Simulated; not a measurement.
**Run report: AlAsNH$_{7}$O$_{2}$, geometry relaxation**

- system: AlAsNH$_{7}$O$_{2}$
- method: RKS PBE0-D4/def2-SVP

The input holds or restrains some coordinates. Forces given for the steps count only the free coordinates. Figures and captions count atoms from 1; the log counts them from 0 in places.

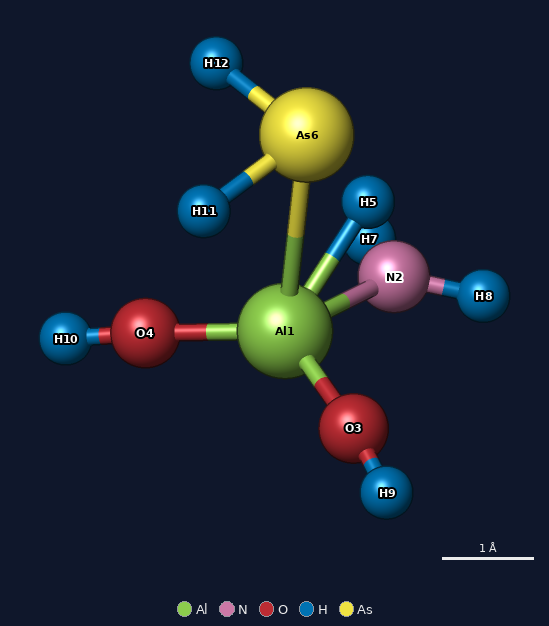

The input geometry (ball-and-stick view, seen at a tilt; atoms are numbered from 1 in the order of the input). Sticks mark near contacts. Bond lengths as drawn: Al–As 2.61 Å, Al–H 1.72 Å, Al–N 1.91 Å, Al–O 1.65 Å, As–H 1.51 to 1.52 Å, H–N 1.01 Å and H–O 0.94 Å.

## Key numbers

- outcome: converged under the restraints of the input
- total energy: −73109.0910 eV
- mean-field energy: −73108.8585 eV
- dispersion energy: −0.2326 eV
- SCF solution under orbital rotations: stable
- largest force (length of the vector) at the end, held atoms and coordinates included: 2.899 eV/Å
- dipole moment: 0.85 D
- hardware: 8 threads of Intel Xeon @ 2.50GHz, 180 GiB of memory available, shared host
- wall time: 1.9 min (CPU time 6.2 min)
- peak memory: 0.36 GiB

## Input
```yaml
crystal:
  periodic: [false, false, false]
  atoms:
    - {symbol: Al, position_ang: [-0.232200, -0.517200, -0.175900]}
    - {symbol: N, position_ang: [1.650400, -0.229400, -0.362700]}
    - {symbol: O, position_ang: [-0.514800, -1.773500, 0.858200]}
    - {symbol: O, position_ang: [-1.003500, -0.126000, -1.579200]}
    - {symbol: H, position_ang: [0.907500, 0.624300, 0.426500]}
    - {symbol: As, position_ang: [-0.568700, 1.484800, 1.463000]}
    - {symbol: H, position_ang: [2.095300, 0.255800, -1.131600]}
    - {symbol: H, position_ang: [2.368100, -0.692700, 0.180400]}
    - {symbol: H, position_ang: [-0.705500, -2.562800, 1.339700]}
    - {symbol: H, position_ang: [-1.456400, 0.052500, -2.387400]}
    - {symbol: H, position_ang: [-1.909800, 0.959400, 1.006500]}
    - {symbol: H, position_ang: [-0.630400, 2.524800, 0.362600]}
basis:
  gaussian: {orbitals: def2-SVP}
hamiltonian: {xc: pbe0, dispersion: d4}
relax: {f_tol: 0.04, max_steps: 150, escape_saddle: false, constraints: [{distance: [0, 5]}, {distance: [1, 4]}, {distance: [0, 1]}, {distance: [4, 5]}]}
```

Command:
```bash
dft run in.yaml --threads 8 --pin off --events-out ev --progress --plain --max-ram 19148MiB
```

## Output
```
Functional definition: PBE0
  name "PBE0"
  cite "Adamo & Barone, J. Chem. Phys. 110, 6158 (1999) doi:10.1063/1.478522"
  cite "Perdew, Burke & Ernzerhof, Phys. Rev. Lett. 77, 3865 (1996) doi:10.1103/PhysRevLett.77.3865"
  parent pbe
  parameter a = 0.25
  parameter kappa = 0.804
  parameter beta = 0.06672455060314922
  exchange = (1 - a)*pbe_x(kappa = kappa, mu = beta*pi^2/3) + a*exact_x
  correlation = pbe_c(beta = beta)
1322 factors; integrals over basis functions are off by at most 2.9e-4 eV
mean field evaluation 1: about -73095.5210 eV, gradient 8.5e1 eV
mean field evaluation 2: about -73076.2244 eV, gradient 1.3e2 eV
mean field evaluation 4: about -73108.3074 eV, gradient 3.5e0 eV
mean field evaluation 8: about -73108.3487 eV, gradient 8.2e-2 eV
mean field evaluation 16: about -73108.3487 eV, gradient 1.8e-5 eV
mean field -73108.34869301 eV, -2686.6822598495 hartree, gradient 1.8e-5 eV, S^2 0.000000; 0 other end points of the search recorded, 0 dependent functions left out
the calculation of the forces begins
reference -73108.34872289 eV, -2686.6822609475 hartree; 38, 38 occupied and 89, 89 virtual orbitals, 1322 factors
relax step   1: F+E_penalty+E_count = -73108.58680980 eV  Δ(F+E_penalty+E_count) = +0.000e0 eV  max|allowed force component| = 1.033e0 eV/Å  Δτ_max = 0.0000 Å  (26 SCF iters, accepted)
  distance Al 0 - As 5 held at 2.609067 Å   reaction = -4.3509e-1 eV/Å
  distance N 1 - H 4 held at 1.379689 Å   reaction = +1.4028e0 eV/Å
  distance Al 0 - N 1 held at 1.913611 Å   reaction = +4.4215e-2 eV/Å
  distance H 4 - As 5 held at 1.998489 Å   reaction = +2.9082e-1 eV/Å
these checks for a lower state are left out or cut short: starts, cluster_reference, orbital_swaps, neighbouring_geometries, increment
1322 factors; integrals over basis functions are off by at most 2.9e-4 eV
mean field -73108.50619097 eV, -2686.6880477930 hartree, gradient 1.1e-5 eV, S^2 0.000000; 0 other end points of the search recorded, 0 dependent functions left out
[... from here on the field's lines of each further geometry are left out, up to the last ...]
relax step   2: F+E_penalty+E_count = -73108.74283228 eV  Δ(F+E_penalty+E_count) = -1.560e-1 eV  max|allowed force component| = 4.034e-1 eV/Å  Δτ_max = 0.1238 Å  (29 SCF iters, accepted)
relax step   3: F+E_penalty+E_count = -73108.78518992 eV  Δ(F+E_penalty+E_count) = -4.236e-2 eV  max|allowed force component| = 1.612e-1 eV/Å  Δτ_max = 0.1151 Å  (29 SCF iters, accepted)
relax step   4: F+E_penalty+E_count = -73108.78652244 eV  Δ(F+E_penalty+E_count) = -1.333e-3 eV  max|allowed force component| = 9.894e-1 eV/Å  Δτ_max = 0.1980 Å  (29 SCF iters, accepted)
relax step   5: F+E_penalty+E_count = -73108.83208818 eV  Δ(F+E_penalty+E_count) = -4.557e-2 eV  max|allowed force component| = 4.306e-1 eV/Å  Δτ_max = 0.1001 Å  (29 SCF iters, accepted)
relax step   6: F+E_penalty+E_count = -73108.91195146 eV  Δ(F+E_penalty+E_count) = -7.986e-2 eV  max|allowed force component| = 5.912e-1 eV/Å  Δτ_max = 0.1999 Å  (29 SCF iters, accepted)
relax step   7: F+E_penalty+E_count = -73109.00869634 eV  Δ(F+E_penalty+E_count) = -9.674e-2 eV  max|allowed force component| = 3.906e-1 eV/Å  Δτ_max = 0.2000 Å  (28 SCF iters, accepted)
relax step   8: F+E_penalty+E_count = -73109.06682718 eV  Δ(F+E_penalty+E_count) = -5.813e-2 eV  max|allowed force component| = 3.347e-1 eV/Å  Δτ_max = 0.2000 Å  (28 SCF iters, accepted)
relax step   9: F+E_penalty+E_count = -73109.07428978 eV  Δ(F+E_penalty+E_count) = -7.463e-3 eV  max|allowed force component| = 8.729e-2 eV/Å  Δτ_max = 0.1550 Å  (27 SCF iters, accepted)
relax step  10: F+E_penalty+E_count = -73109.08240855 eV  Δ(F+E_penalty+E_count) = -8.119e-3 eV  max|allowed force component| = 5.469e-2 eV/Å  Δτ_max = 0.1253 Å  (28 SCF iters, accepted)
relax step  11: F+E_penalty+E_count = -73109.07148522 eV  Δ(F+E_penalty+E_count) = +1.092e-2 eV  max|allowed force component| = 6.837e-1 eV/Å  Δτ_max = 0.1929 Å  (28 SCF iters, rejected (line search))
relax step  12: F+E_penalty+E_count = -73109.08324288 eV  Δ(F+E_penalty+E_count) = -8.343e-4 eV  max|allowed force component| = 7.720e-2 eV/Å  Δτ_max = 0.0625 Å  (28 SCF iters, accepted)
relax step  13: F+E_penalty+E_count = -73109.08805800 eV  Δ(F+E_penalty+E_count) = -4.815e-3 eV  max|allowed force component| = 3.384e-2 eV/Å  Δτ_max = 0.1000 Å  (28 SCF iters, accepted)
relax step  14: F+E_penalty+E_count = -73109.08701300 eV  Δ(F+E_penalty+E_count) = +1.045e-3 eV  max|allowed force component| = 2.418e-1 eV/Å  Δτ_max = 0.1285 Å  (28 SCF iters, rejected (line search))
relax step  15: F+E_penalty+E_count = -73109.08927208 eV  Δ(F+E_penalty+E_count) = -1.214e-3 eV  max|allowed force component| = 5.323e-2 eV/Å  Δτ_max = 0.0620 Å  (28 SCF iters, accepted)
relax step  16: F+E_penalty+E_count = -73109.08888187 eV  Δ(F+E_penalty+E_count) = +3.902e-4 eV  max|allowed force component| = 1.048e-1 eV/Å  Δτ_max = 0.0748 Å  (28 SCF iters, rejected (line search))
relax step  17: F+E_penalty+E_count = -73109.09000189 eV  Δ(F+E_penalty+E_count) = -7.298e-4 eV  max|allowed force component| = 3.291e-2 eV/Å  Δτ_max = 0.0374 Å  (28 SCF iters, accepted)
relax step  18: F+E_penalty+E_count = -73109.09063023 eV  Δ(F+E_penalty+E_count) = -6.283e-4 eV  max|allowed force component| = 2.554e-2 eV/Å  Δτ_max = 0.0357 Å  (28 SCF iters, accepted)
the calculation of the forces begins
reference -73108.85848814 eV, -2686.7009944752 hartree; 38, 38 occupied and 89, 89 virtual orbitals, 1322 factors
relax step  19: F+E_penalty+E_count = -73109.09101777 eV  Δ(F+E_penalty+E_count) = -3.875e-4 eV  max|allowed force component| = 3.068e-2 eV/Å  Δτ_max = 0.0549 Å  (28 SCF iters, accepted)
```

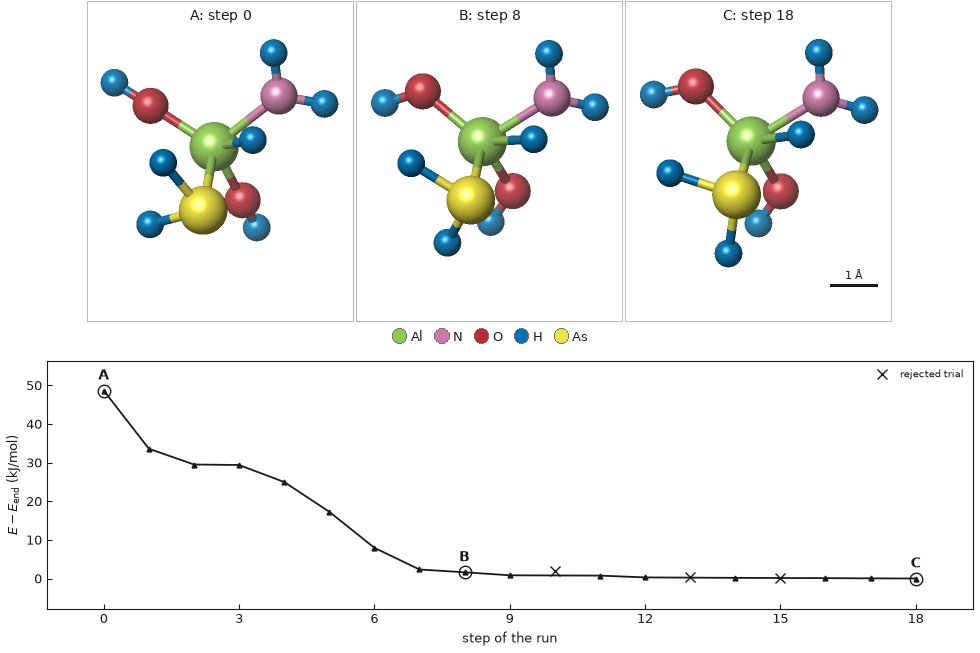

Frames of the restrained relaxation (ball-and-stick view, seen at a tilt) above the curves, on which the letters mark them (the first geometry is step 0 here and step 1 in the log).

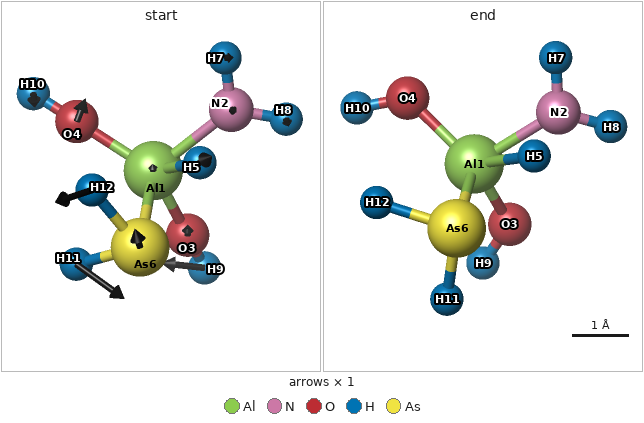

Before (left) and after (right) the restrained relaxation, at one scale (ball-and-stick view, seen at a tilt). The black arrows give the displacements, at true length. Over 18 geometry steps the energy falls by 48.6 kJ/mol. The largest force component goes from 1 to 0.031 eV/Å. The line search rejected the trial steps at points 10, 13, 15 (counted from 0) and went back. H11 moves most after the best rigid fit: 1.12 Å. By element the largest moves are H 1.12 Å, O 0.46 Å, As 0.40 Å, Al 0.14 Å, N 0.13 Å. Among the contacts that change: Al1–H5 1.722 → 2.056 Å, Al1–O3 1.652 → 1.717 Å, O3–H9 0.944 → 0.957 Å, As6–H11 1.511 → 1.519 Å. Among the angles that change: Al1–O4–H10 177.1° → 125.7°, Al1–O3–H9 171.9° → 125.7°, Al1–As6–H11 70.0° → 85.5°. (Atoms are counted from 1 in the order of the input.)

```
  distance Al 0 - As 5 held at 2.609067 Å   reaction = -1.0316e-1 eV/Å
  distance N 1 - H 4 held at 1.379689 Å   reaction = +2.8214e0 eV/Å
  distance Al 0 - N 1 held at 1.913611 Å   reaction = -2.0370e-1 eV/Å
  distance H 4 - As 5 held at 1.998489 Å   reaction = -1.0049e-1 eV/Å
1322 factors; integrals over basis functions are off by at most 3.6e-4 eV
mean field -73108.85845872 eV, -2686.7009933940 hartree, gradient 6.9e-6 eV, S^2 0.000000; 1 other end points of the search recorded, 0 dependent functions left out
the calculation of the forces begins
reference -73108.85848814 eV, -2686.7009944752 hartree; 38, 38 occupied and 89, 89 virtual orbitals, 1322 factors
Total energy: -73109.09104719 eV, -2686.7095408627 hartree
Atom 0 at    -0.171034    -0.436698    -0.283507 Å, force    -0.183266    -0.119052    -0.054177 eV/Å
Atom 1 at     1.725680    -0.185465    -0.247979 Å, force    -0.821748     2.138005     1.579235 eV/Å
Atom 2 at    -0.450154    -1.861723     0.632331 Å, force     0.006583    -0.006412    -0.002347 eV/Å
Atom 3 at    -0.665033    -0.175363    -1.906004 Å, force    -0.009691     0.003632    -0.014106 eV/Å
Atom 4 at     1.222181     0.845930     0.517693 Å, force     1.096294    -2.153877    -1.600245 eV/Å
Atom 5 at    -0.456268     1.698866     1.187966 Å, force    -0.115098     0.118245     0.096221 eV/Å
Atom 6 at     2.230490     0.178589    -1.054703 Å, force    -0.009351    -0.004109     0.002756 eV/Å
Atom 7 at     2.318776    -0.800644     0.307606 Å, force    -0.006642     0.013971    -0.001454 eV/Å
Atom 8 at    -1.305386    -2.188301     0.910630 Å, force    -0.008945    -0.005641     0.003409 eV/Å
Atom 9 at    -1.569723    -0.091742    -2.207178 Å, force     0.007159     0.001131    -0.002143 eV/Å
Atom 10 at    -1.425485     0.860912     2.004613 Å, force     0.030680     0.023540    -0.029763 eV/Å
Atom 11 at    -1.454044     2.155640     0.138633 Å, force     0.014025    -0.009433     0.022614 eV/Å
Dipole moment:     0.152418    -0.065473    -0.061088 e Å
```

## Trajectory as extended XYZ (Å, eV, eV/Å), 9 of the 19 frames kept, from step=1 to step=19
```
12
Properties=species:S:1:pos:R:3:forces:R:3 step=1 energy=-73108.58681
Al   -0.2322   -0.5172   -0.1759   -0.1673  -0.4121  -0.3306
N     1.6504   -0.2294   -0.3627   -1.0663   0.8336   0.8359
O    -0.5148   -1.7735    0.8582   -0.0257  -0.5112   0.3729
O    -1.0035   -0.1260   -1.5792   -0.2355   0.0530  -0.6516
H     0.9075    0.6243    0.4265    1.5733   0.0013  -0.2332
As   -0.5687    1.4848    1.4630    0.4568   0.1311   0.1765
H     2.0953    0.2558   -1.1316   -0.1427   0.2408  -0.2524
H     2.3681   -0.6927    0.1804   -0.0128  -0.1702   0.3366
H    -0.7055   -2.5628    1.3397   -0.0907  -0.0849  -0.0307
H    -1.4564    0.0525   -2.3874   -0.1004  -0.0380  -0.0385
H    -1.9098    0.9594    1.0065   -0.2538  -0.2620  -0.0642
H    -0.6304    2.5248    0.3626    0.0651   0.2186  -0.1205
12
Properties=species:S:1:pos:R:3:forces:R:3 step=3 energy=-73108.78519
Al   -0.2679   -0.4861   -0.1750   -0.1435  -0.1267  -0.1674
N     1.6141   -0.1749   -0.3272   -0.3869   1.4292   1.2758
O    -0.5443   -1.7826    0.8443    0.1168  -0.1208   0.0993
O    -1.0232   -0.1789   -1.6344    0.0713   0.0013  -0.1239
H     1.0713    0.7612    0.5287    0.6709  -1.4274  -1.2058
As   -0.5144    1.5094    1.4877   -0.1030   0.3314   0.0479
H     2.0375    0.2795   -1.1376   -0.0931  -0.0705   0.0652
H     2.3145   -0.7195    0.1807   -0.1612   0.0148  -0.1030
H    -0.7617   -2.5845    1.2988   -0.0754   0.0574  -0.1125
H    -1.4785   -0.0597   -2.4556   -0.0345  -0.0440   0.1184
H    -1.8313    0.8732    1.0071    0.1336  -0.0354   0.0535
H    -0.6162    2.5628    0.3824    0.0050  -0.0094   0.0525
12
Properties=species:S:1:pos:R:3:forces:R:3 step=5 energy=-73108.83209
Al   -0.2521   -0.4297   -0.1648   -0.2445  -0.3759  -0.2148
N     1.6344   -0.1305   -0.2814   -0.2244   0.8871   1.3797
O    -0.4889   -1.7775    0.8125    0.2284  -0.0752   0.1337
O    -1.0046   -0.1723   -1.6393    0.1573   0.0800  -0.0638
H     1.1144    0.7705    0.6249    0.7206  -1.3153  -1.3122
As   -0.5021    1.5931    1.4640   -0.0072   0.2007   0.0590
H     2.0503    0.3111   -1.1043   -0.0918   0.0122   0.1720
H     2.2930   -0.8136    0.1276   -0.4112   0.4306  -0.1674
H    -0.8600   -2.5516    1.2163   -0.1024   0.1332  -0.1355
H    -1.5243   -0.1066   -2.4267   -0.0806  -0.0253   0.0767
H    -1.7698    0.7929    1.1111    0.1038   0.0511   0.0378
H    -0.6903    2.5143    0.2601   -0.0479  -0.0033   0.0347
12
Properties=species:S:1:pos:R:3:forces:R:3 step=8 energy=-73109.06683
Al   -0.1763   -0.4234   -0.2366    0.0405  -0.1544  -0.1862
N     1.7181   -0.1535   -0.2585   -0.8933   1.5276   1.4611
O    -0.3780   -1.8261    0.7216   -0.3347  -0.2639   0.1557
O    -0.7979   -0.1505   -1.8037   -0.2448   0.0197  -0.1766
H     1.1801    0.7760    0.6076    0.8805  -1.5393  -1.4495
As   -0.4699    1.6455    1.3256    0.0298   0.1905   0.1996
H     2.1903    0.3041   -1.0355    0.0170  -0.0066   0.0012
H     2.3281   -0.8221    0.2099    0.0075   0.0228  -0.0140
H    -1.2054   -2.2156    1.0245    0.3081   0.1656  -0.1367
H    -1.6994   -0.1030   -2.1329    0.2717  -0.0273   0.1717
H    -1.6428    0.6861    1.5032   -0.0241   0.0129   0.0265
H    -1.0469    2.2824    0.0748   -0.0582   0.0523  -0.0527
12
Properties=species:S:1:pos:R:3:forces:R:3 step=10 energy=-73109.08241
Al   -0.1593   -0.4145   -0.2526   -0.0939  -0.2656  -0.2038
N     1.7382   -0.1666   -0.2538   -0.9367   1.7304   1.4319
O    -0.4343   -1.8366    0.6676    0.0316   0.0101   0.0059
O    -0.7453   -0.1299   -1.8386    0.0231   0.0039  -0.0030
H     1.1980    0.8057    0.5625    0.9691  -1.6860  -1.4136
As   -0.4517    1.6821    1.2726   -0.0064   0.2061   0.1471
H     2.2242    0.2536   -1.0439    0.0081  -0.0165   0.0028
H     2.3427   -0.8062    0.2589    0.0172   0.0000  -0.0016
H    -1.2821   -2.1727    0.9567   -0.0059   0.0039  -0.0037
H    -1.6591   -0.1371   -2.1228    0.0175   0.0016   0.0138
H    -1.5439    0.7220    1.7201   -0.0136   0.0002   0.0305
H    -1.2274    2.2003    0.0732   -0.0101   0.0119  -0.0063
12
Properties=species:S:1:pos:R:3:forces:R:3 step=12 energy=-73109.08324
Al   -0.1665   -0.4295   -0.2616   -0.0112  -0.1463  -0.1080
N     1.7305   -0.1778   -0.2588   -0.8395   1.7637   1.4630
O    -0.4271   -1.8382    0.6835   -0.0239  -0.0121  -0.0651
O    -0.7154   -0.1156   -1.8547   -0.0084  -0.0772  -0.0072
H     1.1951    0.8093    0.5429    0.9930  -1.7887  -1.4427
As   -0.4605    1.6744    1.2530   -0.0217   0.2200   0.1428
H     2.2210    0.2233   -1.0559   -0.0201   0.0157  -0.0119
H     2.3405   -0.8047    0.2650   -0.0396   0.0222   0.0049
H    -1.2744   -2.1707    0.9791   -0.0030  -0.0025  -0.0008
H    -1.6254   -0.0915   -2.1490   -0.0096   0.0032  -0.0027
H    -1.5366    0.7368    1.7765   -0.0096   0.0008   0.0218
H    -1.2811    2.1842    0.0803   -0.0065   0.0011   0.0060
12
Properties=species:S:1:pos:R:3:forces:R:3 step=15 energy=-73109.08927
Al   -0.1692   -0.4330   -0.2720   -0.1449  -0.1675  -0.1300
N     1.7276   -0.1806   -0.2536   -0.8549   2.0139   1.5994
O    -0.4365   -1.8616    0.6434   -0.0214   0.0172   0.0031
O    -0.6864   -0.1673   -1.8877   -0.0131  -0.0026   0.0209
H     1.2155    0.8253    0.5397    1.0741  -2.0139  -1.6157
As   -0.4538    1.6881    1.2204   -0.1410   0.1192   0.1299
H     2.2195    0.2059   -1.0575    0.0008   0.0047   0.0047
H     2.3306   -0.8028    0.2825   -0.0012  -0.0014  -0.0048
H    -1.2882   -2.1843    0.9383    0.0149   0.0013  -0.0059
H    -1.5962   -0.1018   -2.1783    0.0150   0.0017  -0.0007
H    -1.4960    0.8175    1.9084    0.0532   0.0477  -0.0222
H    -1.3671    2.1945    0.1165    0.0185  -0.0202   0.0213
12
Properties=species:S:1:pos:R:3:forces:R:3 step=17 energy=-73109.09000
Al   -0.1709   -0.4345   -0.2759   -0.1443  -0.1318  -0.0900
N     1.7256   -0.1800   -0.2509   -0.8234   2.0624   1.6065
O    -0.4420   -1.8618    0.6398   -0.0074   0.0093  -0.0018
O    -0.6821   -0.1694   -1.8930   -0.0063  -0.0027   0.0087
H     1.2224    0.8356    0.5359    1.0472  -2.0859  -1.6264
As   -0.4529    1.6909    1.2109   -0.1086   0.1327   0.1167
H     2.2219    0.2001   -1.0550    0.0044  -0.0020  -0.0069
H     2.3248   -0.8015    0.2904    0.0042  -0.0018  -0.0054
H    -1.2949   -2.1855    0.9293    0.0033  -0.0035  -0.0017
H    -1.5907   -0.0991   -2.1857    0.0054   0.0015  -0.0050
H    -1.4727    0.8281    1.9356    0.0237   0.0271  -0.0080
H    -1.3885    2.1771    0.1186    0.0017  -0.0054   0.0133
12
Properties=species:S:1:pos:R:3:forces:R:3 step=19 energy=-73109.09102
Al   -0.1710   -0.4367   -0.2835   -0.1833  -0.1191  -0.0542
N     1.7257   -0.1855   -0.2480   -0.8217   2.1380   1.5792
O    -0.4502   -1.8617    0.6323    0.0066  -0.0064  -0.0023
O    -0.6650   -0.1754   -1.9060   -0.0097   0.0036  -0.0141
H     1.2222    0.8459    0.5177    1.0963  -2.1539  -1.6002
As   -0.4563    1.6989    1.1880   -0.1151   0.1182   0.0962
H     2.2305    0.1786   -1.0547   -0.0094  -0.0041   0.0028
H     2.3188   -0.8006    0.3076   -0.0066   0.0140  -0.0015
H    -1.3054   -2.1883    0.9106   -0.0089  -0.0056   0.0034
H    -1.5697   -0.0917   -2.2072    0.0072   0.0011  -0.0021
H    -1.4255    0.8609    2.0046    0.0307   0.0235  -0.0298
H    -1.4540    2.1556    0.1386    0.0140  -0.0094   0.0226
```

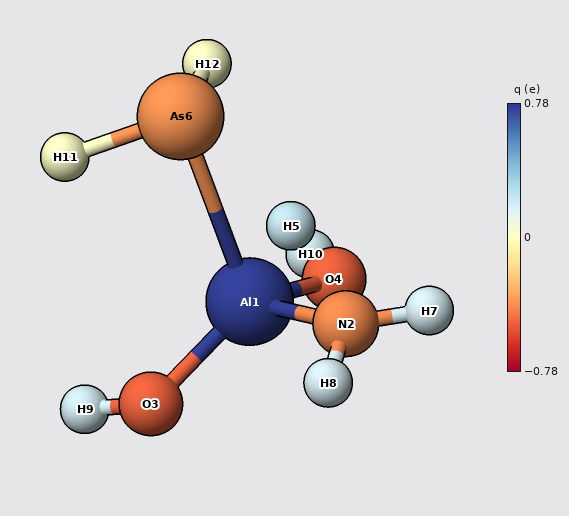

Mulliken charges, as the colour of each atom (ball-and-stick view, seen at a tilt; atoms are numbered from 1 in the order of the input). By element: Al +0.75, N −0.39, O −0.48, H +0.02 to +0.23 and As −0.37 e.
